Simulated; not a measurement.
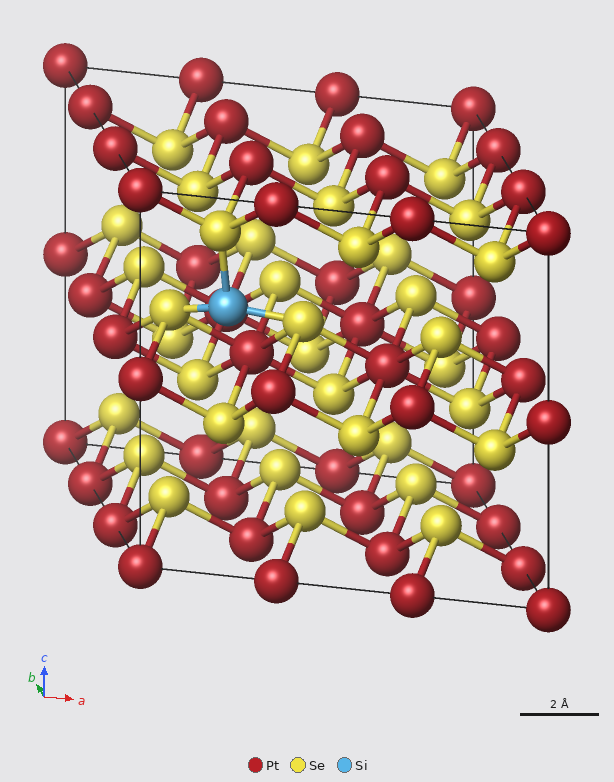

Figure 1. The starting structure (ball-and-stick view of the cell of the calculation, seen at an oblique angle). An atom can appear more than once, as a periodic image.

Run report: Pt₁₈SiSe₃₆, geometry relaxation (part 1 of 4)

- system: Pt₁₈SiSe₃₆ (defect cell, 55 atoms in the cell)
- method: DFT PBE, scalar-relativistic, plane waves, PAW, spin-polarised

The structure derives from an entry of the Crystallography Open Database.

**Output**
```
settings of this run that can trade accuracy for cost: output.eigenvalues: false. Do not mix this run's numbers with those of runs without the same settings; the input reference describes each key
Engine: dft, aarch64-unknown-linux-gnu
Pseudopotentials: kind: paw
Pseudopotential: Pt, paw, valence charge 18, recommended cutoff 420 eV (normal), Pt.paw
Pseudopotential: Se, paw, valence charge 16, recommended cutoff 420 eV (normal), Se.paw
Pseudopotential: Si, paw, valence charge 4, recommended cutoff 420 eV (normal), Si.paw
Functional definition: PBE
  parameter kappa = 0.804
  parameter beta = 0.06672455060314922
  exchange = pbe_x(kappa = kappa, mu = beta*pi^2/3)
  correlation = pbe_c(beta = beta)
Crystal: 55 atoms, lattice volume = 1094.321 Å³
Basis set: ecut = 420 eV, 21339 PW (Γ), exchange–correlation on 150×150×144 points (8 copies of the dense FFT grid, shifted against one another)
Bands: 544, of which v1, the nominal top of the filled ones, is band 452 counted from 1 (451 counted from 0)
Symmetry: 1 space group operations
Space group: P1 (ITA 1), of the structure as read, at distance tolerance 1.0e-4 Å
Magnetic group: BNS 1.1 (UNI 1), of the structure as read, at distance tolerance 1.0e-4 Å
k-points: 5 of 9 (time reversal used)
Non-local potential: Pt, projectors of the file, l = 0: 3, l = 1: 2, l = 2: 2, l = 3: 1
Non-local potential: Se, projectors of the file, l = 0: 2, l = 1: 2, l = 2: 3, l = 3: 1
Non-local potential: Si, projectors of the file, l = 0: 2, l = 1: 2, l = 2: 2
PAW form: soft (Blöchl's): semilocal exchange-correlation on the pseudo side does not see the compensation charge
PAW one-centre angular grid: Pt, 590 points (default); XC on 64 Gauss nodes
PAW one-centre angular grid: Se, 590 points (default); XC on 64 Gauss nodes
PAW one-centre angular grid: Si, 110 points (default); XC on 64 Gauss nodes
Initial density: superposition of atomic densities (chi_scale 0.1, normalization cell, long waves kept (reshape's long-wave potential 0.12 eV rms))
Starting moments: Σ|m| = 2 μB on 4 of 55 sites
Initial wavefunctions: pseudopotential atomic-orbital guess
Functional: x = pbe(κ = 0.804, μ = 0.2195149727645171), c = pbe(β = 0.06672455060314922)
SCF iter   1: F=—  HF=-422956.296387 eV  |F-HF|=—  |Δ(HF+E_count)|=         —  Δρ=3.99e-2 (↑3.89e-2 ↓3.99e-2)  dr2=7.27e1  dr2_m=8.75e-2  M=0.875 μB ∫|m|=0.939 μB  β_m=0.30  ethr=3.10e-3  ⟨swp⟩=5.8  Hψ=20036  notcnv=0  defer=77
Mixer restart at iter 1: flushing history
preconditioner: auto → Kerker (q_TF=auto, 2.643 Å⁻¹)  [metal: Δε(μ)=0.003 eV  Ē_g=10.101 eV  σ=0.050 eV  W_gap=0.03  n_scr=332 (ndim 8)  ℏωp=22.4 eV  f_vac=0.016  D(μ)=26.13/eV (n_scr^D=162)]
spin=Collinear: Kerker preconditioning applied to the charge; magnetization (m = ρ↑ − ρ↓) channel mixes plain (no charge-response kernel on spin).
SCF iter   2: F=—  HF=-422948.794723 eV  |F-HF|=—  |Δ(HF+E_count)|=    7.50e0  Δρ=2.24e-2 (↑2.17e-2 ↓2.24e-2)  dr2=1.81e1  dr2_m=5.09e-2  M=0.694 μB ∫|m|=0.757 μB  β_m=0.44  ethr=3.10e-3  ⟨swp⟩=2.0  Hψ=7065  notcnv=0  defer=833
SCF iter   3: F=—  HF=-422948.692580 eV  |F-HF|=—  |Δ(HF+E_count)|=   1.02e-1  Δρ=7.29e-3 (↑6.84e-3 ↓7.29e-3)  dr2=2.15e0  dr2_m=1.30e-2  M=0.366 μB ∫|m|=0.424 μB  β_m=0.72  ethr=2.01e-3  ⟨swp⟩=2.0  Hψ=6835  notcnv=0  defer=833
SCF iter   4: F=—  HF=-422949.268849 eV  |F-HF|=—  |Δ(HF+E_count)|=   5.76e-1  Δρ=1.86e-3 (↑1.74e-3 ↓1.86e-3)  dr2=4.87e-1  dr2_m=5.54e-4  M=0.155 μB ∫|m|=0.178 μB  β_m=0.71  ethr=2.38e-4  ⟨swp⟩=2.4  Hψ=8374  notcnv=0  defer=822
SCF iter   5: F=—  HF=-422949.195285 eV  |F-HF|=—  |Δ(HF+E_count)|=   7.36e-2  Δρ=8.60e-4 (↑8.60e-4 ↓8.31e-4)  dr2=1.29e-1  dr2_m=1.07e-4  M=0.068 μB ∫|m|=0.084 μB  β_m=0.79  ethr=5.39e-5  ⟨swp⟩=2.0  Hψ=9878  notcnv=0  defer=822
SCF iter   6: F=—  HF=-422949.206400 eV  |F-HF|=—  |Δ(HF+E_count)|=         —  Δρ=5.03e-4 (↑4.66e-4 ↓5.03e-4)  dr2=1.92e-2  dr2_m=1.98e-5  M=0.029 μB ∫|m|=0.036 μB  β_m=0.79  ethr=1.43e-5  ⟨swp⟩=2.0  Hψ=7146  notcnv=0  defer=822
SCF iter   7: F=—  HF=-422949.210501 eV  |F-HF|=—  |Δ(HF+E_count)|=   4.10e-3  Δρ=2.71e-4 (↑2.71e-4 ↓2.69e-4)  dr2=6.54e-3  dr2_m=5.73e-6  M=0.018 μB ∫|m|=0.021 μB  β_m=0.79  ethr=2.13e-6  ⟨swp⟩=2.0  Hψ=10274  notcnv=0  defer=822
SCF iter   8: F=—  HF=-422949.210765 eV  |F-HF|=—  |Δ(HF+E_count)|=   2.64e-4  Δρ=1.49e-4 (↑1.43e-4 ↓1.49e-4)  dr2=2.25e-3  dr2_m=2.79e-6  M=0.013 μB ∫|m|=0.016 μB  β_m=0.90  ethr=7.23e-7  ⟨swp⟩=2.0  Hψ=9780  notcnv=0  defer=822
SCF iter   9: F=—  HF=-422949.211076 eV  |F-HF|=—  |Δ(HF+E_count)|=   3.11e-4  Δρ=5.15e-5 (↑5.11e-5 ↓5.15e-5)  dr2=4.39e-4  dr2_m=3.15e-7  M=0.004 μB ∫|m|=0.005 μB  β_m=0.95  ethr=2.49e-7  ⟨swp⟩=2.0  Hψ=7442  notcnv=0  defer=822
SCF iter  10: F=—  HF=-422949.211102 eV  |F-HF|=—  |Δ(HF+E_count)|=   2.62e-5  Δρ=2.98e-5 (↑2.98e-5 ↓2.97e-5)  dr2=9.96e-5  dr2_m=1.98e-8  M=0.000 μB ∫|m|=0.001 μB  β_m=0.82  ethr=4.86e-8  ⟨swp⟩=2.0  Hψ=9094  notcnv=0  defer=822
SCF iter  11: F=-422949.211077 eV  HF=-422949.211101 eV  |F-HF|=2.42e-5  |Δ(HF+E_count)|=   1.70e-6  Δρ=1.44e-5 (↑1.44e-5 ↓1.36e-5)  dr2=3.50e-5  dr2_m=1.60e-8  M=-0.001 μB ∫|m|=0.001 μB  ethr=6.91e-9  ⟨swp⟩=2.0  Hψ=16039  notcnv=0
WARN: the starting moments were not kept: the SCF closed with an absolute magnetisation of 8.6e-4 μB, where they sum to 2 μB in size (4 sites). That is at most 0.1 of that sum. Measured as dr2_m measures the in/out step, that magnetisation stands 1.2e-8 eV from none, at or under the dr2_threshold of 6.3e-5 eV: it is no larger than a step whose dr2_m would equal this threshold. The system may hold no moment; this SCF shows only that its start led to no more than that. To try another start: raise the starting moments (crystal.atoms[].spin, magnetization.per_species, magnetization.initial_magnetization, or on a non-collinear deck that types none of these the spinor_matrix: blocks that start its atoms; where the total moment is fixed, keep their sum and leave initial_magnetization as it is; typed ones take the place of any that the run laid by itself, positive ones on a crystal's lanthanoids without a Hubbard term where scf.initial_density.shell_occupations: [] is typed) or, if the notice of its spin-set hold's release reads "site moments contracting" or "site moments show no strong build", lengthen the hold (scf.mixing.spin_hold: { on: { confirm: 4 } }). Each may lead to a state that holds a moment. A second SCF, from the converged charge density, with the starting moments and any scf.initial_density.shell_occupations laid on it anew, would have followed, and was not run: the deck does not ask for one (magnetization.retry_lost_moments is false, the default). To let it run, set magnetization.retry_lost_moments: true and run the deck again, where that key's refused combinations let it; where memory then withholds it, that run's warning says so.
SCF 1 converged in 11 iterations: F = -422949.211077 eV  dr2 = 3.50e-5
  greatest PAW one-centre occupation: 1.000 electrons in one spin orbital (limit 2), on the Pt atom at site 9 (counted from 0), in its partial waves of l = 0
relax step   1: F+E_penalty+E_count = -422949.21107664 eV  Δ(F+E_penalty+E_count) = +0.000e0 eV  max|allowed force component| = 9.340e0 eV/Å  Δτ_max = 0.0000 Å  (11 SCF iters, dr2 threshold 6.25e-5 eV, accepted)
Initial density: handed on by an earlier stage of this run
Starting moments: Σ|m| = 2 μB on 4 of 55 sites; this step starts from the density that it was given
Initial wavefunctions: those handed on with the density
iter 1 solved again at ethr=7.85e-5 eV; its pass at ethr=3.10e-3 eV (dr2=7.10e-1 eV) is discarded
SCF iter   1: F=—  HF=-422952.214290 eV  |F-HF|=—  |Δ(HF+E_count)|=         —  Δρ=6.35e-3 (↑6.34e-3 ↓6.35e-3)  dr2=7.08e-1  dr2_m=1.96e-1  M=-0.039 μB ∫|m|=0.113 μB  β_m=0.30  ethr=7.85e-5  ⟨swp⟩=1.0  Hψ=19067  notcnv=0  defer=597
preconditioner: auto → Kerker (q_TF=auto, 2.643 Å⁻¹)  [metal: Δε(μ)=0.004 eV  Ē_g=10.092 eV  σ=0.050 eV  W_gap=0.04  n_scr=332 (ndim 8)  ℏωp=22.4 eV  f_vac=0.028  D(μ)=24.53/eV (n_scr^D=150)]
spin=Collinear: Kerker preconditioning applied to the charge; magnetization (m = ρ↑ − ρ↓) channel mixes plain (no charge-response kernel on spin).
SCF iter   2: F=—  HF=-422952.412673 eV  |F-HF|=—  |Δ(HF+E_count)|=   1.98e-1  Δρ=4.52e-3 (↑4.47e-3 ↓4.52e-3)  dr2=3.03e-1  dr2_m=9.91e-2  M=-0.028 μB ∫|m|=0.086 μB  β_m=0.61  ethr=7.83e-5  ⟨swp⟩=2.0  Hψ=5657  notcnv=0  defer=700
SCF iter   3: F=—  HF=-422952.692127 eV  |F-HF|=—  |Δ(HF+E_count)|=   2.79e-1  Δρ=1.06e-3 (↑1.01e-3 ↓1.06e-3)  dr2=6.52e-2  dr2_m=2.02e-3  M=-0.011 μB ∫|m|=0.027 μB  β_m=0.63  ethr=3.35e-5  ⟨swp⟩=2.0  Hψ=8415  notcnv=0  defer=810
SCF iter   4: F=—  HF=-422952.707065 eV  |F-HF|=—  |Δ(HF+E_count)|=   1.49e-2  Δρ=3.97e-4 (↑3.91e-4 ↓3.97e-4)  dr2=2.02e-2  dr2_m=3.70e-5  M=-0.005 μB ∫|m|=0.010 μB  β_m=0.81  ethr=7.21e-6  ⟨swp⟩=2.0  Hψ=9756  notcnv=0  defer=810
SCF iter   5: F=—  HF=-422952.707392 eV  |F-HF|=—  |Δ(HF+E_count)|=   3.27e-4  Δρ=2.43e-4 (↑2.43e-4 ↓2.41e-4)  dr2=6.62e-3  dr2_m=1.03e-6  M=-0.002 μB ∫|m|=0.004 μB  β_m=0.75  ethr=2.24e-6  ⟨swp⟩=2.0  Hψ=7444  notcnv=0  defer=810
SCF iter   6: F=—  HF=-422952.706170 eV  |F-HF|=—  |Δ(HF+E_count)|=   1.22e-3  Δρ=8.82e-5 (↑8.82e-5 ↓8.17e-5)  dr2=8.07e-4  dr2_m=5.17e-6  M=-0.001 μB ∫|m|=0.001 μB  β_m=0.88  ethr=7.32e-7  ⟨swp⟩=2.0  Hψ=9712  notcnv=0  defer=810
SCF iter   7: F=—  HF=-422952.706467 eV  |F-HF|=—  |Δ(HF+E_count)|=   2.97e-4  Δρ=3.99e-5 (↑3.99e-5 ↓3.96e-5)  dr2=1.66e-4  dr2_m=9.98e-8  M=-0.000 μB ∫|m|=0.000 μB  β_m=0.92  ethr=8.93e-8  ⟨swp⟩=2.0  Hψ=9230  notcnv=0  defer=810
SCF iter   8: F=-422952.706450 eV  HF=-422952.706520 eV  |F-HF|=6.99e-5  |Δ(HF+E_count)|=   5.32e-5  Δρ=2.65e-5 (↑2.64e-5 ↓2.65e-5)  dr2=9.36e-5  dr2_m=2.34e-9  M=-0.000 μB ∫|m|=0.000 μB  ethr=1.11e-8  ⟨swp⟩=1.9  Hψ=15050  notcnv=0
the starting moments were not kept: the SCF closed with an absolute magnetisation of 1.3e-4 μB, where they sum to 2 μB in size (4 sites). That is at most 0.1 of that sum. Measured as dr2_m measures the in/out step, that magnetisation stands 2.2e-10 eV from none, at or under the dr2_threshold of 1.0e-4 eV: it is no larger than a step whose dr2_m would equal this threshold.
SCF 2 converged in 8 iterations: F = -422952.706450 eV  dr2 = 9.36e-5
[... from here on the iterations of each SCF are left out, up to the last one ...]
relax step   2: F+E_penalty+E_count = -422952.70645030 eV  Δ(F+E_penalty+E_count) = -3.495e0 eV  max|allowed force component| = 1.931e0 eV/Å  Δτ_max = 0.1983 Å  (8 SCF iters, dr2 threshold 1.00e-4 eV, accepted)
preconditioner: auto → Resta (q_TF=auto, 2.643 Å⁻¹)  ε∞=6.0  [insulator: Δε(μ)=0.058 eV  Ē_g=10.041 eV  σ=0.050 eV  W_gap=0.57  n_scr=332 (ndim 8)  ℏωp=22.4 eV  f_vac=0.032  D(μ)=17.50/eV (n_scr^D=82)  ε∞_Penn≈6.0]
spin=Collinear: Resta preconditioning applied to the charge; magnetization (m = ρ↑ − ρ↓) channel mixes plain (no charge-response kernel on spin).
the starting moments were not kept: the SCF closed with an absolute magnetisation of 5.6e-4 μB, where they sum to 2 μB in size (4 sites). That is at most 0.1 of that sum. Measured as dr2_m measures the in/out step, that magnetisation stands 5.2e-9 eV from none, at or under the dr2_threshold of 1.0e-4 eV: it is no larger than a step whose dr2_m would equal this threshold.
SCF 3 converged in 8 iterations: F = -422953.220504 eV  dr2 = 2.76e-5
relax step   3: F+E_penalty+E_count = -422953.22050395 eV  Δ(F+E_penalty+E_count) = -5.141e-1 eV  max|allowed force component| = 1.026e0 eV/Å  Δτ_max = 0.1943 Å  (8 SCF iters, dr2 threshold 1.00e-4 eV, accepted)
preconditioner: auto → Resta (q_TF=auto, 2.643 Å⁻¹)  ε∞=6.0  [insulator: Δε(μ)=0.077 eV  Ē_g=10.013 eV  σ=0.050 eV  W_gap=0.65  n_scr=332 (ndim 8)  ℏωp=22.4 eV  f_vac=0.025  D(μ)=11.77/eV (n_scr^D=46)  ε∞_Penn≈6.0]
spin=Collinear: Resta preconditioning applied to the charge; magnetization (m = ρ↑ − ρ↓) channel mixes plain (no charge-response kernel on spin).
the starting moments were not kept: the SCF closed with an absolute magnetisation of 5.9e-4 μB, where they sum to 2 μB in size (4 sites). That is at most 0.1 of that sum. Measured as dr2_m measures the in/out step, that magnetisation stands 7.0e-9 eV from none, at or under the dr2_threshold of 6.6e-5 eV: it is no larger than a step whose dr2_m would equal this threshold.
SCF 4 converged in 7 iterations: F = -422953.522416 eV  dr2 = 3.44e-5
relax step   4: F+E_penalty+E_count = -422953.52241555 eV  Δ(F+E_penalty+E_count) = -3.019e-1 eV  max|allowed force component| = 4.332e-1 eV/Å  Δτ_max = 0.2000 Å  (7 SCF iters, dr2 threshold 6.58e-5 eV, accepted)
preconditioner: auto → Kerker (q_TF=auto, 2.643 Å⁻¹)  [metal: Δε(μ)=0.056 eV  Ē_g=10.044 eV  σ=0.050 eV  W_gap=0.46  n_scr=332 (ndim 8)  ℏωp=22.4 eV  f_vac=0.027  D(μ)=14.43/eV (n_scr^D=70)]
spin=Collinear: Kerker preconditioning applied to the charge; magnetization (m = ρ↑ − ρ↓) channel mixes plain (no charge-response kernel on spin).
the starting moments were not kept: the SCF closed with an absolute magnetisation of 2.9e-4 μB, where they sum to 2 μB in size (4 sites). That is at most 0.1 of that sum. Measured as dr2_m measures the in/out step, that magnetisation stands 1.4e-9 eV from none, at or under the dr2_threshold of 3.3e-5 eV: it is no larger than a step whose dr2_m would equal this threshold.
SCF 5 converged in 7 iterations: F = -422953.597720 eV  dr2 = 2.79e-5
relax step   5: F+E_penalty+E_count = -422953.59771978 eV  Δ(F+E_penalty+E_count) = -7.530e-2 eV  max|allowed force component| = 2.508e-1 eV/Å  Δτ_max = 0.2000 Å  (7 SCF iters, dr2 threshold 3.35e-5 eV, accepted)
preconditioner: auto → Resta (q_TF=auto, 2.643 Å⁻¹)  ε∞=6.0  [insulator: Δε(μ)=0.080 eV  Ē_g=10.042 eV  σ=0.050 eV  W_gap=0.61  n_scr=332 (ndim 8)  ℏωp=22.4 eV  f_vac=0.027  D(μ)=11.52/eV (n_scr^D=46)  ε∞_Penn≈6.0]
spin=Collinear: Resta preconditioning applied to the charge; magnetization (m = ρ↑ − ρ↓) channel mixes plain (no charge-response kernel on spin).
the starting moments were not kept: the SCF closed with an absolute magnetisation of 4.1e-4 μB, where they sum to 2 μB in size (4 sites). That is at most 0.1 of that sum. Measured as dr2_m measures the in/out step, that magnetisation stands 3.7e-9 eV from none, at or under the dr2_threshold of 1.1e-5 eV: it is no larger than a step whose dr2_m would equal this threshold.
SCF 6 converged in 8 iterations: F = -422953.630028 eV  dr2 = 4.22e-6
relax step   6: F+E_penalty+E_count = -422953.63002769 eV  Δ(F+E_penalty+E_count) = -3.231e-2 eV  max|allowed force component| = 2.073e-1 eV/Å  Δτ_max = 0.2000 Å  (8 SCF iters, dr2 threshold 1.12e-5 eV, accepted)
preconditioner: auto → Resta (q_TF=auto, 2.643 Å⁻¹)  ε∞=6.0  [insulator: Δε(μ)=0.127 eV  Ē_g=10.052 eV  σ=0.050 eV  W_gap=0.83  n_scr=332 (ndim 8)  ℏωp=22.4 eV  f_vac=0.028  D(μ)=11.31/eV (n_scr^D=46)  ε∞_Penn≈6.0]
spin=Collinear: Resta preconditioning applied to the charge; magnetization (m = ρ↑ − ρ↓) channel mixes plain (no charge-response kernel on spin).
the starting moments were not kept: the SCF closed with an absolute magnetisation of 5.5e-4 μB, where they sum to 2 μB in size (4 sites). That is at most 0.1 of that sum. Measured as dr2_m measures the in/out step, that magnetisation stands 5.9e-9 eV from none, at or under the dr2_threshold of 1.4e-5 eV: it is no larger than a step whose dr2_m would equal this threshold.
SCF 7 converged in 7 iterations: F = -422953.660304 eV  dr2 = 8.33e-6
relax step   7: F+E_penalty+E_count = -422953.66030431 eV  Δ(F+E_penalty+E_count) = -3.028e-2 eV  max|allowed force component| = 2.386e-1 eV/Å  Δτ_max = 0.1057 Å  (7 SCF iters, dr2 threshold 1.44e-5 eV, accepted)
preconditioner: auto → Resta (q_TF=auto, 2.643 Å⁻¹)  ε∞=6.0  [insulator: Δε(μ)=0.156 eV  Ē_g=10.053 eV  σ=0.050 eV  W_gap=0.86  n_scr=332 (ndim 8)  ℏωp=22.4 eV  f_vac=0.028  D(μ)=10.92/eV (n_scr^D=46)  ε∞_Penn≈6.0]
spin=Collinear: Resta preconditioning applied to the charge; magnetization (m = ρ↑ − ρ↓) channel mixes plain (no charge-response kernel on spin).
the starting moments were not kept: the SCF closed with an absolute magnetisation of 3.6e-4 μB, where they sum to 2 μB in size (4 sites). That is at most 0.1 of that sum. Measured as dr2_m measures the in/out step, that magnetisation stands 2.1e-9 eV from none, at or under the dr2_threshold of 3.9e-5 eV: it is no larger than a step whose dr2_m would equal this threshold.
SCF 8 converged in 6 iterations: F = -422953.654944 eV  dr2 = 8.36e-6
relax step   8: F+E_penalty+E_count = -422953.65494370 eV  Δ(F+E_penalty+E_count) = +5.361e-3 eV  max|allowed force component| = 2.190e-1 eV/Å  Δτ_max = 0.0909 Å  (6 SCF iters, dr2 threshold 3.89e-5 eV, rejected (line search))
SCF iter   1: F=—  HF=-422953.668893 eV  |F-HF|=—  |Δ(HF+E_count)|=         —  Δρ=1.35e-3 (↑1.35e-3 ↓1.34e-3)  dr2=1.91e-2  dr2_m=3.96e-3  M=0.005 μB ∫|m|=0.016 μB  β_m=0.65  ethr=2.42e-5  ⟨swp⟩=3.6  Hψ=10780  notcnv=0  defer=788
preconditioner: auto → Resta (q_TF=auto, 2.643 Å⁻¹)  ε∞=6.0  [insulator: Δε(μ)=0.135 eV  Ē_g=10.056 eV  σ=0.050 eV  W_gap=0.85  n_scr=332 (ndim 8)  ℏωp=22.4 eV  f_vac=0.028  D(μ)=11.21/eV (n_scr^D=46)  ε∞_Penn≈6.0]
spin=Collinear: Resta preconditioning applied to the charge; magnetization (m = ρ↑ − ρ↓) channel mixes plain (no charge-response kernel on spin).
SCF iter   2: F=—  HF=-422953.669912 eV  |F-HF|=—  |Δ(HF+E_count)|=   1.02e-3  Δρ=5.37e-4 (↑5.37e-4 ↓5.36e-4)  dr2=4.70e-3  dr2_m=5.49e-4  M=0.002 μB ∫|m|=0.009 μB  β_m=0.61  ethr=2.11e-6  ⟨swp⟩=2.0  Hψ=10138  notcnv=0  defer=788
SCF iter   3: F=—  HF=-422953.670282 eV  |F-HF|=—  |Δ(HF+E_count)|=   3.70e-4  Δρ=2.64e-4 (↑2.62e-4 ↓2.64e-4)  dr2=2.63e-3  dr2_m=9.71e-5  M=0.002 μB ∫|m|=0.005 μB  β_m=0.64  ethr=5.20e-7  ⟨swp⟩=2.0  Hψ=9330  notcnv=0  defer=788
SCF iter   4: F=—  HF=-422953.670261 eV  |F-HF|=—  |Δ(HF+E_count)|=   2.11e-5  Δρ=5.04e-5 (↑5.04e-5 ↓5.03e-5)  dr2=1.52e-4  dr2_m=9.57e-7  M=0.001 μB ∫|m|=0.002 μB  β_m=0.70  ethr=2.91e-7  ⟨swp⟩=2.0  Hψ=6783  notcnv=0  defer=788
SCF iter   5: F=—  HF=-422953.670264 eV  |F-HF|=—  |Δ(HF+E_count)|=   3.40e-6  Δρ=2.60e-5 (↑2.60e-5 ↓2.60e-5)  dr2=6.80e-5  dr2_m=1.36e-7  M=0.000 μB ∫|m|=0.001 μB  β_m=0.68  ethr=1.68e-8  ⟨swp⟩=2.0  Hψ=9040  notcnv=0  defer=788
SCF iter   6: F=—  HF=-422953.670258 eV  |F-HF|=—  |Δ(HF+E_count)|=   6.09e-6  Δρ=8.20e-6 (↑8.20e-6 ↓8.08e-6)  dr2=4.22e-6  dr2_m=1.86e-8  M=0.000 μB ∫|m|=0.000 μB  β_m=0.73  ethr=7.52e-9  ⟨swp⟩=2.0  Hψ=5626  notcnv=0  defer=788
SCF iter   7: F=—  HF=-422953.670259 eV  |F-HF|=—  |Δ(HF+E_count)|=   6.08e-7  Δρ=4.26e-6 (↑4.26e-6 ↓4.19e-6)  dr2=1.31e-6  dr2_m=2.08e-9  M=0.000 μB ∫|m|=0.000 μB  β_m=0.71  ethr=4.67e-10  ⟨swp⟩=2.0  Hψ=9040  notcnv=0  defer=788
SCF iter   8: F=—  HF=-422953.670259 eV  |F-HF|=—  |Δ(HF+E_count)|=   3.45e-7  Δρ=1.83e-6 (↑1.82e-6 ↓1.83e-6)  dr2=2.97e-7  dr2_m=3.95e-10  M=0.000 μB ∫|m|=0.000 μB  β_m=0.82  ethr=1.45e-10  ⟨swp⟩=2.0  Hψ=9040  notcnv=0  defer=788
SCF iter   9: F=—  HF=-422953.670259 eV  |F-HF|=—  |Δ(HF+E_count)|=   1.21e-7  Δρ=1.06e-6 (↑1.06e-6 ↓1.06e-6)  dr2=1.20e-7  dr2_m=4.99e-11  M=0.000 μB ∫|m|=0.000 μB  β_m=0.81  ethr=3.29e-11  ⟨swp⟩=2.0  Hψ=9152  notcnv=0  defer=788
SCF iter  10: F=-422953.670259 eV  HF=-422953.670259 eV  |F-HF|=1.56e-8  |Δ(HF+E_count)|=   4.19e-9  Δρ=5.46e-7 (↑5.46e-7 ↓5.38e-7)  dr2=2.28e-8  dr2_m=5.88e-12  M=0.000 μB ∫|m|=0.000 μB  ethr=1.11e-11  ⟨swp⟩=2.0  Hψ=14670  notcnv=0
the starting moments were not kept: the SCF closed with an absolute magnetisation of 1.4e-5 μB, where they sum to 2 μB in size (4 sites). That is at most 0.1 of that sum. Measured as dr2_m measures the in/out step, that magnetisation stands 3.7e-12 eV from none, at or under the dr2_threshold of 1.0e-7 eV: it is no larger than a step whose dr2_m would equal this threshold.
SCF 9 converged in 10 iterations: F = -422953.670259 eV  dr2 = 2.28e-8
relax step   9: F+E_penalty+E_count = -422953.67025947 eV  Δ(F+E_penalty+E_count) = -9.955e-3 eV  max|allowed force component| = 2.103e-2 eV/Å  Δτ_max = 0.0439 Å  (10 SCF iters, accepted)
```

A run of the calculation behind this (55 atoms in its input) took 37 min of wall time on 8 threads of Arm Neoverse V1, with a peak memory of 9.2 GiB. Command: `dft run input.yaml --threads 8 --pin off --max-ram 16384MiB --backend cpu --events-out ev --progress --plain --runs-dir out`. The host was shared, and the program was a development build.
